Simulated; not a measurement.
# LaSi3Rh: elastic constants

The task, for LaSi3Rh: relax the cell, relax to small forces and stress and compute the elastic constants.

Program: an electronic-structure code. Level of theory: DFT PBEsol, scalar-relativistic, plane waves, PAW. These are calculated values, not measurements.

**Experimental background.**

LaRhSi₃: measured structural, superconducting and electronic properties

These values refer to the non-centrosymmetric tetragonal phase of LaRhSi₃, space group I4mm, with the BaNiSn₃ structure. Rietveld refinement of X-ray data from a powdered, arc-melted and annealed sample gave a = 4.2694 ± 0.0003 Å and c = 9.8357 ± 0.0010 Å at room temperature [1]. Thermal expansion and zero-point motion make this cell larger than a static one, by roughly a few tenths of a percent in length.

Polycrystalline material made in the same way becomes superconducting at 2.16 ± 0.08 K in zero field, as seen in magnetic susceptibility, resistivity and specific heat [1]. The normal-state specific heat gives an electronic coefficient of 6.04 mJ/(mol K²) per formula unit [1]. The T³ term, fitted between 2.25 and 7 K, corresponds to a Debye temperature of 357 K, counting all atoms in the formula unit [1].

De Haas–van Alphen work on single crystals, quoted from earlier studies, found effective masses up to 1.6 mₑ [1].

The least direct value is the electron-phonon coupling, λ ≈ 0.5, obtained from the transition and Debye temperatures by McMillan's formula with an assumed μ* = 0.13; the source concludes that coupling is weak [1]. A λ of this size would raise the electronic coefficient about 1.5-fold above the bare band value.

Sources

[1] "Specific heat and $\mu$SR study on the noncentrosymmetric superconductor LaRhSi3" (2011, arXiv:1108.0193)

The values used for the comparison:

From “Specific heat and \muSR study on the noncentrosymmetric superconductor LaRhSi3”, 2011, arxiv:1108.0193, for a ceramic of LaSi3Rh: debye temperature 357 K; lattice constant a 4.2694 ± 0.0003 Å at 300 K; lattice constant c 9.8357 ± 0.001 Å at 300 K.

How close the calculation comes is told below.

### Step 1. The structure to begin with

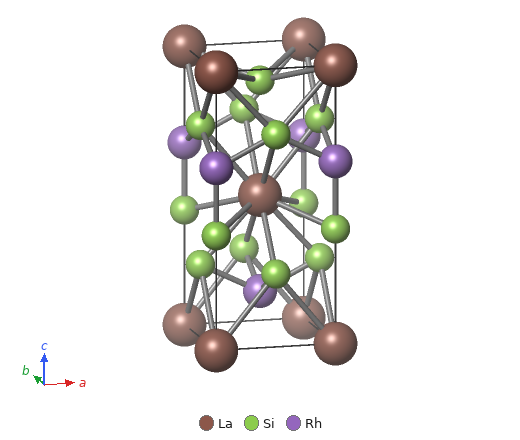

The starting structure, seen slightly off an axis (lanthanum brown, silicon green, rhodium purple). Atoms on the faces are drawn again on the opposite ones. The cell drawn here is the conventional one.

As a file:

```xyz
5
Lattice="-2.1349 2.1349 4.9346 2.1349 -2.1349 4.9346 2.1349 2.1349 -4.9346" Properties=species:S:1:pos:R:3 pbc="T T T"
La    0.0000    0.0000    9.8643
Si    0.0000    0.0000    4.0655
Si    2.1349    0.0000    2.5859
Si    0.0000    2.1349    2.5859
Rh    0.0000    0.0000    6.4597
```

Source of the structure: the Materials Project (structure only).

### Step 2. Probe: one point at the start

Input file input.yaml:

```yaml
crystal:
  lattice:
    - [-2.13486789, 2.13486789, 4.93463177]
    - [2.13486789, -2.13486789, 4.93463177]
    - [2.13486789, 2.13486789, -4.93463177]
  atoms:
    - { symbol: La, position: [0.99949889, 0.99949889, 0.0] }
    - { symbol: Si, position: [0.41193168, 0.41193168, 0.0] }
    - { symbol: Si, position: [0.26201892, 0.76201892, 0.5] }
    - { symbol: Si, position: [0.76201892, 0.26201892, 0.5] }
    - { symbol: Rh, position: [0.65453058, 0.65453058, 0.0] }
basis:
  ecutwfc: 420
kpoints:
  mp_grid: { grid: [6, 6, 6] }
hamiltonian:
  xc: pbesol
scf:
  occupations: { method: gaussian, width: 0.1 }
output:
  forces: true
  stress: true
  eigenvalues: true
```

On the command line:

```console
dft run input.yaml --threads 2 --pin off --max-ram 5120MiB --backend cpu --events-out ev --progress --plain --runs-dir out
```

The log of the run, cut to the lines that bear on the results:

```text
[...]
SCF converged after 7 iterations
Free energy (F): -14369.032595 eV
[...]
E sigma→0 (E₀):  -14369.027422 eV
Entropy (-TS):   -0.010347 eV (-2.069 meV/atom)
Fermi energy:    12.885336 eV
[...]
--- Forces (eV/Å), atoms counted from 1 ---
  atom   1  La     0.00000000     0.00000000     0.00457012
  atom   2  Si    -0.00000000    -0.00000000     0.20792665
  atom   3  Si    -0.00000000     0.00000000    -0.09771800
  atom   4  Si     0.00000000     0.00000000    -0.09771800
  atom   5  Rh     0.00000000     0.00000000    -0.01709286
[...]
--- Stress (GPa, compression-positive) ---
       -2.807303       0.000000      -0.000000
        0.000000      -2.807303      -0.000000
       -0.000000      -0.000000      -3.049485
  P = ⅓ Tr σ = -2.8880 GPa (-28.880 kbar)
--- Band table (eV; the first three rows and the last of 30) ---
  k-point 0: bands = ["-65.7618", "-33.7271", "-33.7271", "-33.7056", "-19.4217", "-3.3928", "-3.1288", "-3.1288", "1.3149", "6.4091", "6.5308", "7.8980", "7.8980", "9.3057", "9.5915", "9.8863", "10.2866", "11.1334", "11.1334", "13.1074", "13.1074", "14.0298", "14.2539", "14.9900", "15.1147"]
[...]
```

Wall time 7.3 s (2 threads of Arm Neoverse N1, shared host); peak memory 0.38 GiB.

From the probe: pressure -2.9 GPa, largest force 0.21 eV/Å, gap on this mesh none (metal). The gap decides the next run's mesh: 12×12×12 points.

### Step 3. The relaxation

Edit input.yaml of step 2 so:

```diff
@@ -14,3 +14,3 @@
 kpoints:
-  mp_grid: { grid: [6, 6, 6] }
+  mp_grid: { grid: [12, 12, 12] }
 hamiltonian:
@@ -23 +23,6 @@
   eigenvalues: true
+relax:
+  adjacent_minimum: "off"
+  f_tol: 0.005
+  max_steps: 80
+  cell: { stress_tol: 0.05 }
```

On the command line:

```console
dft run input.yaml --threads 2 --pin off --max-ram 5120MiB --backend cpu --events-out ev --progress --plain --runs-dir out
```

The log of the run:

```text
Warning: RAYON_NUM_THREADS=2 ignored (pool sized by the plan → 2); use --threads N
Engine: dft, aarch64-unknown-linux-gnu
Pseudopotentials: kind: paw
Pseudopotential: La, paw, valence charge 11, recommended cutoff 420 eV (normal), La.paw
Pseudopotential: Si, paw, valence charge 4, recommended cutoff 420 eV (normal), Si.paw
Pseudopotential: Rh, paw, valence charge 17, recommended cutoff 420 eV (normal), Rh.paw
Functional definition: PBEsol
  exchange = pbesol_x
  correlation = pbesol_c
Crystal: 5 atoms, lattice volume = 89.962 Å³
Basis set: ecut = 420 eV, 1753 PW (Γ), exchange–correlation on 80×80×80 points (8 copies of the dense FFT grid, shifted against one another)
Bands: 25, of which v1, the nominal top of the filled ones, is band 20 counted from 1 (19 counted from 0)
Symmetry: 8 space group operations
Space group: I4mm (ITA 107), of the structure as read, at distance tolerance 4.5e-5 Å
k-points: 163 of 1728 (time reversal used)
Non-local potential: La, projectors of the file, l = 0: 3, l = 1: 2, l = 2: 2, l = 3: 3
Non-local potential: Si, projectors of the file, l = 0: 2, l = 1: 2, l = 2: 2
Non-local potential: Rh, projectors of the file, l = 0: 3, l = 1: 2, l = 2: 2, l = 3: 1
PAW form: soft (Blöchl's): semilocal exchange-correlation on the pseudo side does not see the compensation charge
PAW frozen core: La, regenerated for the run's functional, and the local potential with it (the file was generated under x = pbe(κ = 0.804, μ = 0.2195149727645171), c = pbe(β = 0.06672455060314922))
PAW frozen core: Si, regenerated for the run's functional, and the local potential with it (the file was generated under x = pbe(κ = 0.804, μ = 0.2195149727645171), c = pbe(β = 0.06672455060314922))
PAW frozen core: Rh, regenerated for the run's functional, and the local potential with it (the file was generated under x = pbe(κ = 0.804, μ = 0.2195149727645171), c = pbe(β = 0.06672455060314922))
PAW one-centre angular grid: La, 590 points (default); XC on 64 Gauss nodes
PAW one-centre angular grid: Si, 110 points (default); XC on 64 Gauss nodes
PAW one-centre angular grid: Rh, 590 points (default); XC on 64 Gauss nodes
Initial density: superposition of atomic densities (neutral atoms: chi_scale 0, normalization atom), corrected by the library's trained network
Initial wavefunctions: pseudopotential atomic-orbital guess
Functional: x = pbesol(κ = 0.804, μ = 0.12345679012345678), c = pbesol(β = 0.046)
SCF iter   1: F=—  HF=-14369.050375 eV  |F-HF|=—  |Δ(HF+E_count)|=         —  Δρ=6.01e-3  dr2=4.47e-2  ethr=1.77e-3  ⟨swp⟩=5.5  Hψ=18521  notcnv=0
preconditioner: auto → Kerker (q_TF=auto, 2.384 Å⁻¹)  [metal: Δε(μ)=0.007 eV  Ē_g=8.294 eV  σ=0.100 eV  W_gap=0.04  n_scr=14 (ndim 8)  ℏωp=21.4 eV  f_vac=0.000  D(μ)=1.96/eV (n_scr^D=10)]
SCF iter   2: F=—  HF=-14369.045044 eV  |F-HF|=—  |Δ(HF+E_count)|=   5.33e-3  Δρ=2.79e-3  dr2=1.13e-2  ethr=1.12e-4  ⟨swp⟩=2.2  Hψ=7412  notcnv=0  defer=96
SCF iter   3: F=—  HF=-14369.043793 eV  |F-HF|=—  |Δ(HF+E_count)|=   1.25e-3  Δρ=1.55e-3  dr2=3.37e-3  ethr=2.81e-5  ⟨swp⟩=2.4  Hψ=5776  notcnv=0  defer=96
SCF iter   4: F=—  HF=-14369.043235 eV  |F-HF|=—  |Δ(HF+E_count)|=   5.58e-4  Δρ=6.71e-4  dr2=7.44e-4  ethr=8.43e-6  ⟨swp⟩=2.1  Hψ=5798  notcnv=0  defer=96
SCF iter   5: F=—  HF=-14369.043086 eV  |F-HF|=—  |Δ(HF+E_count)|=   1.49e-4  Δρ=1.47e-4  dr2=4.30e-5  ethr=1.86e-6  ⟨swp⟩=2.3  Hψ=5675  notcnv=0  defer=96
SCF iter   6: F=—  HF=-14369.043085 eV  |F-HF|=—  |Δ(HF+E_count)|=   1.49e-6  Δρ=2.13e-5  dr2=8.88e-7  ethr=1.07e-7  ⟨swp⟩=2.0  Hψ=5931  notcnv=0  defer=78
SCF iter   7: F=-14369.043084 eV  HF=-14369.043084 eV  |F-HF|=9.31e-9  |Δ(HF+E_count)|=   1.64e-7  Δρ=4.31e-6  dr2=2.02e-8  ethr=2.50e-10  ⟨swp⟩=8.0  Hψ=22505  notcnv=0
SCF 1 converged in 7 iterations: F = -14369.043084 eV  dr2 = 2.02e-8
relax step   1: F+E_penalty+E_count = -14369.04308435 eV  Δ(F+E_penalty+E_count) = +0.000e0 eV  max|allowed force component| = 1.103e-1 eV/Å  Δτ_max = 0.0000 Å  P = -2.752 GPa  Ω = 89.962 Å³  (7 SCF iters, dr2 threshold 1.00e-7 eV, accepted)
Crystal: 5 atoms, lattice volume = 87.526 Å³
Basis set: ecut = 420 eV, 1685 PW (Γ), exchange–correlation on 80×80×80 points (8 copies of the dense FFT grid, shifted against one another)
Initial density: handed on by an earlier stage of this run
Initial wavefunctions: those handed on with the density
iter 1 solved again at ethr=1.18e-4 eV; its pass at ethr=3.10e-3 eV (dr2=4.74e-2 eV) is discarded
SCF iter   1: F=—  HF=-14369.066369 eV  |F-HF|=—  |Δ(HF+E_count)|=         —  Δρ=5.07e-3  dr2=4.58e-2  ethr=1.18e-4  ⟨swp⟩=1.0  Hψ=26079  notcnv=0
preconditioner: auto → Kerker (q_TF=auto, 2.394 Å⁻¹)  [metal: Δε(μ)=0.011 eV  Ē_g=8.409 eV  σ=0.100 eV  W_gap=0.06  n_scr=14 (ndim 8)  ℏωp=21.7 eV  f_vac=0.000  D(μ)=1.94/eV (n_scr^D=10)]
SCF iter   2: F=—  HF=-14369.060690 eV  |F-HF|=—  |Δ(HF+E_count)|=   5.68e-3  Δρ=2.62e-3  dr2=6.27e-3  ethr=1.14e-4  ⟨swp⟩=2.0  Hψ=6304  notcnv=0
SCF iter   3: F=—  HF=-14369.059939 eV  |F-HF|=—  |Δ(HF+E_count)|=   7.51e-4  Δρ=8.61e-4  dr2=9.99e-4  ethr=1.57e-5  ⟨swp⟩=2.0  Hψ=5182  notcnv=0
SCF iter   4: F=—  HF=-14369.059699 eV  |F-HF|=—  |Δ(HF+E_count)|=   2.40e-4  Δρ=1.66e-4  dr2=4.49e-5  ethr=2.50e-6  ⟨swp⟩=2.5  Hψ=6527  notcnv=0
SCF iter   5: F=—  HF=-14369.059696 eV  |F-HF|=—  |Δ(HF+E_count)|=   2.72e-6  Δρ=4.12e-5  dr2=1.85e-6  ethr=1.12e-7  ⟨swp⟩=2.0  Hψ=6124  notcnv=0
SCF iter   6: F=-14369.059696 eV  HF=-14369.059696 eV  |F-HF|=1.19e-7  |Δ(HF+E_count)|=   2.46e-7  Δρ=1.18e-5  dr2=1.80e-7  ethr=1.25e-9  ⟨swp⟩=7.4  Hψ=20045  notcnv=0
SCF 2 converged in 6 iterations: F = -14369.059696 eV  dr2 = 1.80e-7
relax step   2: F+E_penalty+E_count = -14369.05969613 eV  Δ(F+E_penalty+E_count) = -1.661e-2 eV  max|allowed force component| = 1.517e-2 eV/Å  Δτ_max = 0.0070 Å  P = +0.719 GPa  Ω = 87.526 Å³  energy of the carried Pulay correction = +5.404e-4 eV  (6 SCF iters, dr2 threshold 5.00e-7 eV, accepted)
Crystal: 5 atoms, lattice volume = 88.028 Å³
Basis set: ecut = 420 eV, 1697 PW (Γ), exchange–correlation on 80×80×80 points (8 copies of the dense FFT grid, shifted against one another)
iter 1 solved again at ethr=4.98e-6 eV; its pass at ethr=3.10e-3 eV (dr2=1.99e-3 eV) is discarded
SCF iter   1: F=—  HF=-14369.061043 eV  |F-HF|=—  |Δ(HF+E_count)|=         —  Δρ=1.10e-3  dr2=2.27e-3  ethr=4.98e-6  ⟨swp⟩=2.1  Hψ=25585  notcnv=0
preconditioner: auto → Kerker (q_TF=auto, 2.392 Å⁻¹)  [metal: Δε(μ)=0.016 eV  Ē_g=8.427 eV  σ=0.100 eV  W_gap=0.09  n_scr=14 (ndim 8)  ℏωp=21.7 eV  f_vac=0.000  D(μ)=1.94/eV (n_scr^D=10)]
SCF iter   2: F=—  HF=-14369.060765 eV  |F-HF|=—  |Δ(HF+E_count)|=   2.79e-4  Δρ=5.96e-4  dr2=3.38e-4  ethr=4.98e-6  ⟨swp⟩=2.0  Hψ=5527  notcnv=0
SCF iter   3: F=—  HF=-14369.060730 eV  |F-HF|=—  |Δ(HF+E_count)|=   3.51e-5  Δρ=2.02e-4  dr2=7.67e-5  ethr=8.46e-7  ⟨swp⟩=2.2  Hψ=5847  notcnv=0
SCF iter   4: F=—  HF=-14369.060710 eV  |F-HF|=—  |Δ(HF+E_count)|=   1.97e-5  Δρ=4.12e-5  dr2=3.18e-6  ethr=1.92e-7  ⟨swp⟩=2.1  Hψ=5815  notcnv=0
SCF iter   5: F=-14369.060709 eV  HF=-14369.060709 eV  |F-HF|=3.57e-7  |Δ(HF+E_count)|=   9.02e-7  Δρ=2.06e-5  dr2=4.44e-7  ethr=1.25e-9  ⟨swp⟩=7.6  Hψ=21562  notcnv=0
SCF 3 converged in 5 iterations: F = -14369.060709 eV  dr2 = 4.44e-7
relax step   3: F+E_penalty+E_count = -14369.06070874 eV  Δ(F+E_penalty+E_count) = -1.013e-3 eV  max|allowed force component| = 7.010e-3 eV/Å  Δτ_max = 0.0021 Å  P = -0.025 GPa  Ω = 88.028 Å³  energy of the carried Pulay correction = +4.279e-4 eV  (5 SCF iters, dr2 threshold 5.00e-7 eV, accepted)
Crystal: 5 atoms, lattice volume = 88.012 Å³
iter 1 solved again at ethr=3.71e-9 eV; its pass at ethr=3.10e-3 eV (dr2=1.49e-6 eV) is discarded
SCF iter   1: F=—  HF=-14369.060711 eV  |F-HF|=—  |Δ(HF+E_count)|=         —  Δρ=3.05e-5  dr2=1.75e-6  ethr=3.71e-9  ⟨swp⟩=2.3  Hψ=25124  notcnv=0
preconditioner: auto → Kerker (q_TF=auto, 2.392 Å⁻¹)  [metal: Δε(μ)=0.013 eV  Ē_g=8.420 eV  σ=0.100 eV  W_gap=0.07  n_scr=14 (ndim 8)  ℏωp=21.7 eV  f_vac=0.000  D(μ)=1.94/eV (n_scr^D=10)]
SCF iter   2: F=—  HF=-14369.060716 eV  |F-HF|=—  |Δ(HF+E_count)|=   4.46e-6  Δρ=1.86e-5  dr2=3.53e-7  ethr=3.71e-9  ⟨swp⟩=2.0  Hψ=5445  notcnv=0
SCF iter   3: F=—  HF=-14369.060715 eV  |F-HF|=—  |Δ(HF+E_count)|=   5.24e-8  Δρ=8.23e-6  dr2=1.30e-7  ethr=8.81e-10  ⟨swp⟩=2.2  Hψ=5917  notcnv=0
SCF iter   4: F=-14369.060715 eV  HF=-14369.060715 eV  |F-HF|=1.20e-9  |Δ(HF+E_count)|=   3.07e-8  Δρ=1.36e-6  dr2=2.16e-9  ethr=7.68e-12  ⟨swp⟩=4.0  Hψ=18665  notcnv=0
SCF 4 converged in 4 iterations: F = -14369.060715 eV  dr2 = 2.16e-9
relax step   4: F+E_penalty+E_count = -14369.06071546 eV  Δ(F+E_penalty+E_count) = -6.723e-6 eV  max|allowed force component| = 3.454e-3 eV/Å  Δτ_max = 0.0003 Å  P = +0.000 GPa  Ω = 88.012 Å³  energy of the carried Pulay correction = +4.314e-4 eV  (4 SCF iters, dr2 threshold 3.07e-9 eV, accepted)
Initial wavefunctions: pseudopotential atomic-orbital guess (no wavefunctions were taken with the density)
iter 1 solved again at ethr=5.69e-7 eV; its pass at ethr=3.10e-3 eV (dr2=2.28e-4 eV) is discarded
SCF iter   1: F=—  HF=-14369.060295 eV  |F-HF|=—  |Δ(HF+E_count)|=         —  Δρ=2.28e-5  dr2=6.20e-8  ethr=5.69e-7  ⟨swp⟩=3.1  Hψ=30682  notcnv=0
eigensolver tolerance schedule: the retry pair's looser diagonalisation over-reported the residual by 3673.55 of it (diagonalisation noise at 2.07 of the residual, at the tolerance the schedule requests for it); recorded, not acted on — ethr = c·dr2/N_el stays at c = 1.0e-1
preconditioner: auto → Kerker (q_TF=auto, 2.392 Å⁻¹)  [metal: Δε(μ)=0.013 eV  Ē_g=8.421 eV  σ=0.100 eV  W_gap=0.07  n_scr=14 (ndim 8)  ℏωp=21.7 eV  f_vac=0.000  D(μ)=1.94/eV (n_scr^D=10)]
SCF iter   2: F=—  HF=-14369.060305 eV  |F-HF|=—  |Δ(HF+E_count)|=   1.00e-5  Δρ=1.17e-5  dr2=2.14e-8  ethr=1.55e-10  ⟨swp⟩=2.3  Hψ=7463  notcnv=0
SCF iter   3: F=—  HF=-14369.060305 eV  |F-HF|=—  |Δ(HF+E_count)|=   2.23e-8  Δρ=4.36e-6  dr2=4.36e-9  ethr=5.36e-11  ⟨swp⟩=2.0  Hψ=5522  notcnv=0
SCF iter   4: F=—  HF=-14369.060305 eV  |F-HF|=—  |Δ(HF+E_count)|=   3.08e-9  Δρ=3.34e-7  dr2=8.46e-11  ethr=1.09e-11  ⟨swp⟩=2.0  Hψ=7222  notcnv=0
SCF iter   5: F=-14369.060305 eV  HF=-14369.060305 eV  |F-HF|=1.82e-11  |Δ(HF+E_count)|=  3.64e-12  Δρ=1.11e-7  dr2=1.93e-11  ethr=1.00e-12  ⟨swp⟩=6.2  Hψ=16706  notcnv=0
SCF 5 converged in 5 iterations: F = -14369.060305 eV  dr2 = 1.93e-11
relax step   5: F+E_penalty+E_count = -14369.06030460 eV  Δ(F+E_penalty+E_count) = +4.109e-4 eV  max|allowed force component| = 3.291e-3 eV/Å  Δτ_max = 0.0000 Å  P = -0.003 GPa  Ω = 88.012 Å³  stress off target by 5.47e-3 GPa  SCF on the basis re-selected at this cell (its energy is not comparable with the rows above)  (5 SCF iters)
basis re-selected at this cell: Δ(F+E_penalty+E_count) = +4.109e-4 eV, ΔP = -0.003 GPa vs the last step (what re-selecting the basis moved, of the pressure what is left beyond the Pulay correction that the steps carried, after the strain that the cell walked since its last selection, with what the two solves' SCF thresholds leave and, on support functions, any second-order correction that the steps lacked; it is no measure of the basis error at this ecutwfc). This SCF's stress stands 5.47e-3 GPa from its target on what of the cell is left free (relax.cell.stress_tol is 5.00e-2 GPa) and its largest allowed force component is 3.29e-3 eV/Å (relax.f_tol is 5.00e-3 eV/Å): within both
SCF converged after 5 iterations
Free energy (F): -14369.060305 eV
Harris-Foulkes:  -14369.060305 eV  (|F-HF|=1.82e-11)
Internal energy: -14369.050601 eV  (E = F + TS)
E sigma→0 (E₀):  -14369.055453 eV
Entropy (-TS):   -0.009703 eV (-1.941 meV/atom)
Fermi energy:    13.193784 eV
--- Per-component energies (eV) ---
  E_band       = -173.931267
  E_kinetic    = 895.347298
  E_local      = -3042.980530  (includes V_loc(G=0)·N_el)
  E_nonlocal   = 529.385930
  E_hartree    = 1180.896262
  E_xc         = -528.614384
  E_vxc        = -573.078851  (∫ρ·V_xc dr)
  E_paw        = -10349.345737  (= ΣΔE_a)
  E_vpaw       = -344.398764  (= ΣTr[D̂ρ^β])
  E_aug_tail   = 0.000893  (compensation charges beyond the density's cutoff)
  E_ewald      = -3054.280724
  E_core_change = 0.540391  (= ΣΔE_core)
  E_smearing   = -0.009703  (= −TS)
  E_closure    = -0.000000  (closes the sum)
  Σ components = -14369.060305   (vs F -14369.060305, Δ=0.00e0)
--- Forces (eV/Å), atoms counted from 1 ---
  atom   1  La     0.00000000    -0.00000000     0.00019327
  atom   2  Si    -0.00000000     0.00000000     0.00329060
  atom   3  Si    -0.00000000     0.00000000    -0.00066639
  atom   4  Si     0.00000000    -0.00000000    -0.00066639
  atom   5  Rh     0.00000000    -0.00000000    -0.00215230
  max |Σ_I F_I| component: 1.21e-6 eV/Å
--- Stress (GPa, compression-positive) ---
       -0.001139       0.000000      -0.000000
        0.000000      -0.001139       0.000000
       -0.000000      -0.000000      -0.005469
  P = ⅓ Tr σ = -0.0026 GPa (-0.026 kbar)
--- Band table (eV; the first three rows and the last of 163) ---
  k-point 0: bands = ["-65.4682", "-33.4380", "-33.4380", "-33.4226", "-19.0150", "-3.0211", "-2.7359", "-2.7359", "1.5425", "6.6958", "6.8192", "8.1417", "8.1417", "9.5975", "9.8799", "10.1378", "10.5692", "11.4332", "11.4332", "13.4620", "13.4620", "14.4278", "14.6529", "15.3780", "15.5209"]
  k-point 1: bands = ["-65.4682", "-33.4382", "-33.4382", "-33.4225", "-19.0122", "-3.0148", "-2.7752", "-2.7585", "1.6839", "6.5322", "6.6925", "7.9954", "8.2719", "9.7815", "10.0806", "10.1593", "10.4630", "11.5229", "11.6368", "12.6851", "13.2335", "14.5401", "14.8973", "15.4700", "15.4962"]
  k-point 2: bands = ["-65.4682", "-33.4386", "-33.4386", "-33.4224", "-19.0049", "-3.0011", "-2.8646", "-2.8192", "2.0709", "5.9870", "6.6007", "7.8916", "8.5342", "9.7858", "10.0057", "10.3482", "10.6117", "11.4010", "11.7935", "12.1956", "13.0335", "14.6828", "15.2656", "15.4316", "15.4508"]
  k-point 162: bands = ["-65.4682", "-33.4380", "-33.4380", "-33.4227", "-19.0122", "-3.2302", "-2.7434", "-2.7434", "2.5264", "5.4244", "6.4990", "8.5646", "8.5646", "8.6895", "10.2059", "10.7359", "10.7359", "10.9322", "12.9608", "13.9488", "13.9488", "14.6384", "14.7186", "15.2180", "15.4424"]
--- Relaxed structure (4 steps of the walk, 4 accepted, 1 SCFs on fresh bases) ---
  F+E_penalty+E_count = -14369.06030460 eV   max|allowed force component| = 3.291e-3 eV/Å   (the final SCF, on the basis selected at the relaxed cell)
  cell:  # Å, volume = 88.0120 Å³
    - [-2.1191380087499336, 2.1191380087499336, 4.899631695052067]
    - [2.1191380087499336, -2.1191380087499336, 4.899631695052067]
    - [2.1191380087499336, 2.1191380087499336, -4.899631695052067]
  atoms:
    - { symbol: La, position: [0.9997175141810876, 0.9997175141810876, -1.465126313299097e-33] }
    - { symbol: Si, position: [0.41220544197826126, 0.41220544197826126, -9.585293464551994e-34] }
    - { symbol: Si, position: [0.2620243541019457, 0.7620243541019458, 0.49999999999999994] }
    - { symbol: Si, position: [0.7620243541019458, 0.2620243541019457, 0.49999999999999994] }
    - { symbol: Rh, position: [0.6540273256367591, 0.6540273256367591, -5.4975224298956636e-34] }
```

It took 3.5 min on 2 threads of Arm Neoverse N1, shared host; peak memory 0.63 GiB.

Step by step:

| step | energy from step 1 (eV/cell) | largest force component (eV/Å) | pressure (GPa) | volume (Å³) |
| --- | --- | --- | --- | --- |
| 1 | 0.0000 | 0.1103 | -2.75 | 89.96 |
| 2 | -0.0166 | 0.0152 | 0.72 | 87.53 |
| 3 | -0.0176 | 0.0070 | -0.02 | 88.03 |
| 4 | -0.0176 | 0.0035 | 0.00 | 88.01 |
| 5 | -0.0172 | 0.0033 | 0.00 | 88.01 |

Step 1 is the start. Step 5 repeats the geometry before it on a plane-wave basis chosen anew for that cell, so its energy need not be comparable with the rows above.

Lengths and angles in the start's conventional setting:

|  | before | after | change |
| --- | --- | --- | --- |
| a (Å) | 4.270 | 4.238 | -0.7 % |
| b (Å) | 4.270 | 4.238 | -0.7 % |
| c (Å) | 9.869 | 9.799 | -0.7 % |
| volume (Å³/atom) | 17.99 | 17.60 | -2.2 % |
| shortest distance (Å) | 2.384 | 2.369 | -0.6 % |
| space group (0.01 Å) | I4mm | I4mm | same |

The run keeps the 8 symmetry operations of the start, so it could not have lowered the symmetry.

(Continued in part 2 of 3.)
